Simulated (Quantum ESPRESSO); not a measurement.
# BN: band edges against volume

How do the gap and the masses of BN follow its volume? The cell was relaxed beforehand at this level; its volume lies 0.2 % under that of the starting entry.

Calculated with Quantum ESPRESSO 7.5; DFT PBE, scalar-relativistic, plane waves, PseudoDojo norm-conserving pseudopotentials, table sr-pbe-0.4.1-standard.

**1. Starting point**

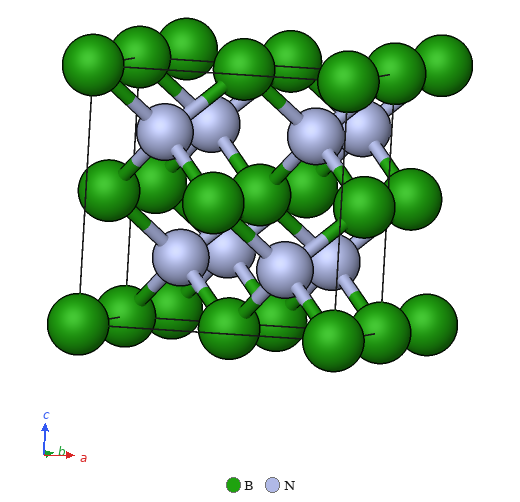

Start, viewed slightly off an axis; boron green, nitrogen light blue. 1×2×1 cells are drawn. This picture shows the conventional cell, with its axes. Bonds to atoms that aren't drawn are left out. Some periodic images of atoms are drawn too.

**2. Ground state**

The ground state of the cell from which the strained cells are made.

scf.in

```
&CONTROL
  calculation = 'scf'
  prefix      = 'x'
  outdir      = './tmp'
  pseudo_dir  = './pseudo'
  tprnfor     = .true.
  tstress     = .true.
/
&SYSTEM
  ibrav       = 0
  nat         = 2
  ntyp        = 2
  ecutwfc     = 84.0
  occupations = 'fixed'
  nbnd        = 6
/
&ELECTRONS
  conv_thr         = 1.0d-12
  mixing_beta      = 0.7
  electron_maxstep = 100
/
ATOMIC_SPECIES
 B      10.8100  B.upf
 N      14.0070  N.upf
CELL_PARAMETERS angstrom
     0.000000000    1.811700691    1.811700691
     1.811700691    0.000000000    1.811700691
     1.811700691    1.811700691    0.000000000
ATOMIC_POSITIONS crystal
 B      0.000000000   0.000000000   0.000000000
 N      0.250000000   0.250000000   0.250000000
K_POINTS automatic
 8 8 8 0 0 0
```

The run is started by

```
OMP_NUM_THREADS=1 mpirun -n 4 pw.x -nk 4 -in scf.in > scf.out
```

What it wrote:

```text
Program PWSCF v.7.5

     This program is part of the open-source Quantum ESPRESSO suite
     for quantum simulation of materials; please cite
         "P. Giannozzi et al., J. Phys.:Condens. Matter 21 395502 (2009);
         "P. Giannozzi et al., J. Phys.:Condens. Matter 29 465901 (2017);
         "P. Giannozzi et al., J. Chem. Phys. 152 154105 (2020);
     in publications or presentations arising from this work. More details at

     Message from routine setup:
[...]
Total force =     0.000000     Total SCF correction =     0.000000

     Computing stress (Cartesian axis) and pressure

          total   stress  (Ry/bohr**3)                   (kbar)     P=        0.01
[...]
0.00000000   0.00000004  -0.00000000            0.00        0.01       -0.00
   0.00000000  -0.00000000   0.00000004            0.00       -0.00        0.01

     Writing all to output data dir ./tmp/x.save/ :
     XML data file, charge density, pseudopotentials, collected wavefunctions

   JOB DONE.
[key lines of the parts left out:]
!    total energy              =     -26.80559913 Ry
convergence has been achieved in  11 iterations
```

Elapsed: 2 s, on 4 MPI ranks of Intel Xeon at 2.60GHz (Ice Lake), shared host; peak memory 0.08 GiB; 7.1 s of CPU time.

A gap read on the k-mesh alone can miss the band edges.

This step gave:

```
free energy                  : -364.7088 eV
energy per atom              : -182.3544 eV
volume per atom              : 5.946 Å³
pressure                     : 0.001 GPa
gap on the ground-state mesh : 4.525 eV
```

At this level the gap is 4.52 eV on the k-mesh of the self-consistent run, which can miss the band edges.

**3. Cell, V/V0 = 1**

The unstrained member of the series.

Changes to scf.in since step 2:

```diff
@@ -13,7 +13,8 @@
   ecutwfc     = 84.0
-  occupations = 'fixed'
-  nbnd        = 6
+  occupations = 'smearing'
+  smearing    = 'gaussian'
+  degauss     = 0.001
 /
 &ELECTRONS
-  conv_thr         = 1.0d-12
+  conv_thr         = 1.0d-10
   mixing_beta      = 0.7
```

What it wrote:

```text
[banner, memory and clock lines left out]
Program PWSCF v.7.5

     Message from routine setup:
     using ibrav=0 with symmetry is DISCOURAGED, use correct ibrav instead

     G-vector sticks info

     bravais-lattice index     =            0
     lattice parameter (alat)  =       4.8417  a.u.
     unit-cell volume          =      80.2576 (a.u.)^3
     number of atoms/cell      =            2
     number of atomic types    =            2
[...]
Total force =     0.000000     Total SCF correction =     0.000000

     Computing stress (Cartesian axis) and pressure

          total   stress  (Ry/bohr**3)                   (kbar)     P=        0.02
   0.00000011   0.00000000   0.00000000            0.02        0.00        0.00
   0.00000000   0.00000011   0.00000000            0.00        0.02        0.00
   0.00000000   0.00000000   0.00000011            0.00        0.00        0.02

     XML data file, charge density, pseudopotentials, collected wavefunctions
[key lines of the parts left out:]
!    total energy              =     -26.80559913 Ry
the Fermi energy is    14.6541 ev
convergence has been achieved in   8 iterations
```

It took 1.9 s on 4 MPI ranks; peak memory 0.08 GiB; 6.7 s of CPU time.

The pressure is 0.00 GPa.

The run ends at a pressure of 0.00 GPa.

**4. Band edges, V/V0 = 1**

The curvature is taken from levels at small steps around each extremum, in 13 directions and at two step lengths.

bands.in

```
&CONTROL
  verbosity = 'high'
  calculation = 'bands'
  prefix      = 'x'
  outdir      = './tmp'
  pseudo_dir  = './pseudo'
/
&SYSTEM
  nbnd = 12
  ibrav       = 0
  nat         = 2
  ntyp        = 2
  ecutwfc     = 84.0
  occupations = 'smearing'
  smearing    = 'gaussian'
  degauss     = 0.001
/
&ELECTRONS
  diago_full_acc = .true.
  diago_thr_init = 1.0d-9
  conv_thr         = 1.0d-10
  mixing_beta      = 0.7
  electron_maxstep = 100
/
ATOMIC_SPECIES
 B      10.8100  B.upf
 N      14.0070  N.upf
CELL_PARAMETERS angstrom
     0.000000000    1.811700691    1.811700691
     1.811700691    0.000000000    1.811700691
     1.811700691    1.811700691    0.000000000
ATOMIC_POSITIONS crystal
 B      0.000000000   0.000000000   0.000000000
 N      0.250000000   0.250000000   0.250000000
K_POINTS crystal
 106
   0.000000000 -0.500000000 -0.500000000 1
   0.000000000 -0.488466355 -0.488466355 1
   0.011533645 -0.500000000 -0.488466355 1
   0.011533645 -0.488466355 -0.500000000 1
   0.008155518 -0.491844482 -0.483688963 1
  -0.008155518 -0.491844482 -0.500000000 1
   0.008155518 -0.483688963 -0.491844482 1
  -0.008155518 -0.500000000 -0.491844482 1
      [... 98 more points cut here ...]
```

The run is started by

```
OMP_NUM_THREADS=1 mpirun -n 4 pw.x -nk 4 -in bands.in > bands.out
```

What it wrote:

```text
[banner, memory and clock lines left out]
Program PWSCF v.7.5

     Atomic positions and unit cell read from directory:
     ./tmp/x.save/

     Message from routine setup:
     using ibrav=0 with symmetry is DISCOURAGED, use correct ibrav instead

     G-vector sticks info

     bravais-lattice index     =            0
     lattice parameter (alat)  =       4.8417  a.u.
     unit-cell volume          =      80.2576 (a.u.)^3
     number of atoms/cell      =            2
     number of atomic types    =            2
     number of electrons       =         8.00
[...]
31.6764  38.1330  44.7788  44.7788

          k =-0.7071 0.0163 0.0000 (  1034 PWs)   bands (ev):

    -3.5383   2.1865   6.1616   6.1637  15.5906  20.3600  28.8296  28.8415
    31.6768  38.1190  44.7192  44.7569

          k =-0.7071 0.0000 0.0163 (  1034 PWs)   bands (ev):

    -3.5383   2.1865   6.1616   6.1637  15.5906  20.3600  28.8296  28.8415
    31.6768  38.1190  44.7192  44.7569

     [... levels at further points cut ...]
          k = 0.0071-0.0071-0.0071 (  1043 PWs)   bands (ev):

    -9.0843  11.0312  11.0427  11.0427  19.8919  19.8923  19.8923  21.3063
    35.6566  38.8700  38.8700  39.4310

     XML data file, pseudopotentials, collected wavefunctions
```

Elapsed: 3.5 s, on 4 MPI ranks; peak memory 0.08 GiB; 13 s of CPU time.

Principal masses from central differences at 0.008 and 0.03 1/Å; none where several bands meet, where no mass tensor could be fitted or where the gap at the point is too small for a parabola; 0.04 and 0.08 1/Å away from Γ, extrapolated to zero step, since the plane-wave count jumps with k. Band extrema:

```
      band  point  k1    k2    k3  valleys in the zone  degeneracy  E - E_VBM (eV)  direct gap there (eV)  m1 (m_e)  m2 (m_e)  m3 (m_e)  DOS mass of one valley (m_e)  conductivity mass (m_e)  non-parabolicity (1/eV)
conduction      X   0  -0.5  -0.5                    3           1           4.525                  9.399     0.301     0.301     0.916                         0.436                    0.388                        -
   valence      Γ   0     0     0                    1           3               0                  8.843         -         -         -                             -                        -                        -
```

The gap is 4.525 eV.

**5. Cell, V/V0 = 0.98**

The volume is imposed; shape and ions relax where symmetry leaves them free.

The cell differs from the one that the last finished run ended in (a 2.562 → 2.545 Å, b 2.562 → 2.545 Å, c 2.562 → 2.545 Å).

Changes to scf.in since step 3:

```diff
@@ -26,5 +26,5 @@
 CELL_PARAMETERS angstrom
-     0.000000000    1.811700691    1.811700691
-     1.811700691    0.000000000    1.811700691
-     1.811700691    1.811700691    0.000000000
+     0.000000000    1.799541260    1.799541260
+     1.799541260    0.000000000    1.799541260
+     1.799541260    1.799541260    0.000000000
 ATOMIC_POSITIONS crystal
```

The run is started by

```
OMP_NUM_THREADS=1 mpirun -n 4 pw.x -nk 4 -in scf.in > scf.out
```

What it wrote:

```text
[banner, memory and clock lines left out]
Program PWSCF v.7.5

     Message from routine setup:
     using ibrav=0 with symmetry is DISCOURAGED, use correct ibrav instead

     G-vector sticks info

     bravais-lattice index     =            0
     lattice parameter (alat)  =       4.8092  a.u.
     unit-cell volume          =      78.6524 (a.u.)^3
     number of atoms/cell      =            2
     number of atomic types    =            2
[...]
Total force =     0.000000     Total SCF correction =     0.000000

     Computing stress (Cartesian axis) and pressure

          total   stress  (Ry/bohr**3)                   (kbar)     P=       77.88
   0.00052942  -0.00000000  -0.00000000           77.88       -0.00       -0.00
  -0.00000000   0.00052942   0.00000000           -0.00       77.88        0.00
  -0.00000000   0.00000000   0.00052942           -0.00        0.00       77.88

     XML data file, charge density, pseudopotentials, collected wavefunctions
[key lines of the parts left out:]
!    total energy              =     -26.80517991 Ry
the Fermi energy is    15.0858 ev
convergence has been achieved in   8 iterations
```

Elapsed: 1.9 s, on 4 MPI ranks; peak memory 0.15 GiB.

The pressure is 7.79 GPa.

The run ends at a pressure of 7.79 GPa.

**6. Band edges, V/V0 = 0.98**

bands.in

```
&CONTROL
  verbosity = 'high'
  calculation = 'bands'
  prefix      = 'x'
  outdir      = './tmp'
  pseudo_dir  = './pseudo'
/
&SYSTEM
  nbnd = 12
  ibrav       = 0
  nat         = 2
  ntyp        = 2
  ecutwfc     = 84.0
  occupations = 'smearing'
  smearing    = 'gaussian'
  degauss     = 0.001
/
&ELECTRONS
  diago_full_acc = .true.
  diago_thr_init = 1.0d-9
  conv_thr         = 1.0d-10
  mixing_beta      = 0.7
  electron_maxstep = 100
/
ATOMIC_SPECIES
 B      10.8100  B.upf
 N      14.0070  N.upf
CELL_PARAMETERS angstrom
     0.000000000    1.799541260    1.799541260
     1.799541260    0.000000000    1.799541260
     1.799541260    1.799541260    0.000000000
ATOMIC_POSITIONS crystal
 B      0.000000000   0.000000000   0.000000000
 N      0.250000000   0.250000000   0.250000000
K_POINTS crystal
 106
   0.000000000  0.500000000  0.500000000 1
   0.000000000  0.511456235  0.511456235 1
   0.011456235  0.500000000  0.511456235 1
   0.011456235  0.511456235  0.500000000 1
   0.008100782  0.508100782  0.516201564 1
  -0.008100782  0.508100782  0.500000000 1
   0.008100782  0.516201564  0.508100782 1
  -0.008100782  0.500000000  0.508100782 1
      [... 98 more points cut here ...]
```

The run is started by

```
OMP_NUM_THREADS=1 mpirun -n 4 pw.x -nk 4 -in bands.in > bands.out
```

What it wrote:

```text
[banner, memory and clock lines left out]
Program PWSCF v.7.5

     Atomic positions and unit cell read from directory:
     ./tmp/x.save/

     Message from routine setup:
     using ibrav=0 with symmetry is DISCOURAGED, use correct ibrav instead

     G-vector sticks info

     bravais-lattice index     =            0
     lattice parameter (alat)  =       4.8092  a.u.
     unit-cell volume          =      78.6524 (a.u.)^3
     number of atoms/cell      =            2
     number of atomic types    =            2
     number of electrons       =         8.00
[...]
32.3421  38.8913  45.4740  45.4740

          k = 0.7071 0.0162-0.0000 (  1034 PWs)   bands (ev):

    -3.3192   2.3791   6.3858   6.3880  15.9400  20.8033  29.4636  29.4755
    32.3423  38.8769  45.4139  45.4521

          k = 0.7071 0.0000 0.0162 (  1034 PWs)   bands (ev):

    -3.3192   2.3791   6.3858   6.3880  15.9400  20.8033  29.4636  29.4755
    32.3423  38.8769  45.4139  45.4521

     [... levels at further points cut ...]
          k = 0.0070-0.0070-0.0070 (   965 PWs)   bands (ev):

    -8.9896  11.3553  11.3667  11.3667  20.3152  20.3152  20.3152  21.9600
    36.3604  39.4499  39.4499  40.0139

     XML data file, pseudopotentials, collected wavefunctions
```

Run time: 3.5 s. Hardware: 4 MPI ranks; peak memory 0.15 GiB; 13 s of CPU time.

Principal masses from central differences at 0.008 and 0.03 1/Å; none where several bands meet, where no mass tensor could be fitted or where the gap at the point is too small for a parabola; 0.04 and 0.08 1/Å away from Γ, extrapolated to zero step, since the plane-wave count jumps with k. Band extrema:

```
      band  point  k1   k2   k3  valleys in the zone  degeneracy  E - E_VBM (eV)  direct gap there (eV)  m1 (m_e)  m2 (m_e)  m3 (m_e)  DOS mass of one valley (m_e)  conductivity mass (m_e)  non-parabolicity (1/eV)
conduction      X   0  0.5  0.5                    3           1            4.55                  9.524       0.3       0.3     0.908                         0.434                    0.386                        -
   valence      Γ   0    0    0                    1           3               0                  8.942         -         -         -                             -                        -                        -
```

The gap is 4.550 eV, +25 meV against the first member of the series.

**7. Cell, V/V0 = 1.02**

The cell differs from the one that the last finished run ended in (a 2.545 → 2.579 Å, b 2.545 → 2.579 Å, c 2.545 → 2.579 Å).

Changes to scf.in since step 5:

```diff
@@ -26,5 +26,5 @@
 CELL_PARAMETERS angstrom
-     0.000000000    1.799541260    1.799541260
-     1.799541260    0.000000000    1.799541260
-     1.799541260    1.799541260    0.000000000
+     0.000000000    1.823699058    1.823699058
+     1.823699058    0.000000000    1.823699058
+     1.823699058    1.823699058    0.000000000
 ATOMIC_POSITIONS crystal
```

The run is started by

```
OMP_NUM_THREADS=1 mpirun -n 4 pw.x -nk 4 -in scf.in > scf.out
```

What it wrote:

```text
[banner, memory and clock lines left out]
Program PWSCF v.7.5

     Message from routine setup:
     using ibrav=0 with symmetry is DISCOURAGED, use correct ibrav instead

     G-vector sticks info

     bravais-lattice index     =            0
     lattice parameter (alat)  =       4.8738  a.u.
     unit-cell volume          =      81.8627 (a.u.)^3
     number of atoms/cell      =            2
     number of atomic types    =            2
[...]
Total force =     0.000000     Total SCF correction =     0.000000

     Computing stress (Cartesian axis) and pressure

          total   stress  (Ry/bohr**3)                   (kbar)     P=      -70.89
  -0.00048187   0.00000000   0.00000000          -70.89        0.00        0.00
   0.00000000  -0.00048187   0.00000000            0.00      -70.89        0.00
   0.00000000   0.00000000  -0.00048187            0.00        0.00      -70.89

     XML data file, charge density, pseudopotentials, collected wavefunctions
[key lines of the parts left out:]
!    total energy              =     -26.80520737 Ry
the Fermi energy is    14.2373 ev
convergence has been achieved in   8 iterations
```

Elapsed: 2 s, on 4 MPI ranks; peak memory 0.15 GiB; 7.1 s of CPU time.

The pressure is -7.09 GPa.

The run ends at a pressure of -7.09 GPa.

**8. Band edges, V/V0 = 1.02**

bands.in

```
&CONTROL
  verbosity = 'high'
  calculation = 'bands'
  prefix      = 'x'
  outdir      = './tmp'
  pseudo_dir  = './pseudo'
/
&SYSTEM
  nbnd = 12
  ibrav       = 0
  nat         = 2
  ntyp        = 2
  ecutwfc     = 84.0
  occupations = 'smearing'
  smearing    = 'gaussian'
  degauss     = 0.001
/
&ELECTRONS
  diago_full_acc = .true.
  diago_thr_init = 1.0d-9
  conv_thr         = 1.0d-10
  mixing_beta      = 0.7
  electron_maxstep = 100
/
ATOMIC_SPECIES
 B      10.8100  B.upf
 N      14.0070  N.upf
CELL_PARAMETERS angstrom
     0.000000000    1.823699058    1.823699058
     1.823699058    0.000000000    1.823699058
     1.823699058    1.823699058    0.000000000
ATOMIC_POSITIONS crystal
 B      0.000000000   0.000000000   0.000000000
 N      0.250000000   0.250000000   0.250000000
K_POINTS crystal
 106
   0.000000000  0.500000000  0.500000000 1
   0.000000000  0.511610029  0.511610029 1
   0.011610029  0.500000000  0.511610029 1
   0.011610029  0.511610029  0.500000000 1
   0.008209530  0.508209530  0.516419060 1
  -0.008209530  0.508209530  0.500000000 1
   0.008209530  0.516419060  0.508209530 1
  -0.008209530  0.500000000  0.508209530 1
      [... 98 more points cut here ...]
```

The run is started by

```
OMP_NUM_THREADS=1 mpirun -n 4 pw.x -nk 4 -in bands.in > bands.out
```

What it wrote:

```text
[banner, memory and clock lines left out]
Program PWSCF v.7.5

     Atomic positions and unit cell read from directory:
     ./tmp/x.save/

     Message from routine setup:
     using ibrav=0 with symmetry is DISCOURAGED, use correct ibrav instead

     G-vector sticks info

     bravais-lattice index     =            0
     lattice parameter (alat)  =       4.8738  a.u.
     unit-cell volume          =      81.8627 (a.u.)^3
     number of atoms/cell      =            2
     number of atomic types    =            2
     number of electrons       =         8.00
[...]
31.0365  37.4019  44.1070  44.1070

          k = 0.7071 0.0164-0.0000 (  1064 PWs)   bands (ev):

    -3.7498   2.0008   5.9456   5.9475  15.2531  19.9304  28.2176  28.2294
    31.0371  37.3883  44.0479  44.0853

          k = 0.7071 0.0000 0.0164 (  1064 PWs)   bands (ev):

    -3.7498   2.0008   5.9456   5.9475  15.2531  19.9304  28.2176  28.2294
    31.0371  37.3883  44.0479  44.0853

     [... levels at further points cut ...]
          k = 0.0071-0.0071-0.0071 (  1067 PWs)   bands (ev):

    -9.1753  10.7189  10.7305  10.7305  19.4825  19.4833  19.4833  20.6750
    34.9764  38.3096  38.3096  38.8675

     XML data file, pseudopotentials, collected wavefunctions
```

Run time: 3.6 s. Hardware: 4 MPI ranks; peak memory 0.15 GiB; 14 s of CPU time.

Principal masses from central differences at 0.008 and 0.03 1/Å; none where several bands meet, where no mass tensor could be fitted or where the gap at the point is too small for a parabola; 0.04 and 0.08 1/Å away from Γ, extrapolated to zero step, since the plane-wave count jumps with k. Band extrema:

```
      band  point  k1   k2   k3  valleys in the zone  degeneracy  E - E_VBM (eV)  direct gap there (eV)  m1 (m_e)  m2 (m_e)  m3 (m_e)  DOS mass of one valley (m_e)  conductivity mass (m_e)  non-parabolicity (1/eV)
conduction      X   0  0.5  0.5                    3           1             4.5                  9.278     0.302     0.302     0.925                         0.439                     0.39                        -
   valence      Γ   0    0    0                    1           3               0                  8.746         -         -         -                             -                        -                        -
```

The gap is 4.500 eV, -25 meV against the first member of the series.

(Part 1 of 3 ends here.)

[Launcher and loader lines and one remark on files are left out of these logs.]

[Logs are printed without paths, hosts, clocks, repeated set-up lines and the standing remarks that a program may print on its own settings, such as how far it seeks lower states.]

[Hosts, paths, dates, database ids (printed as entryN), source tags and the programs' standing remarks are cut or masked in the printed files.]
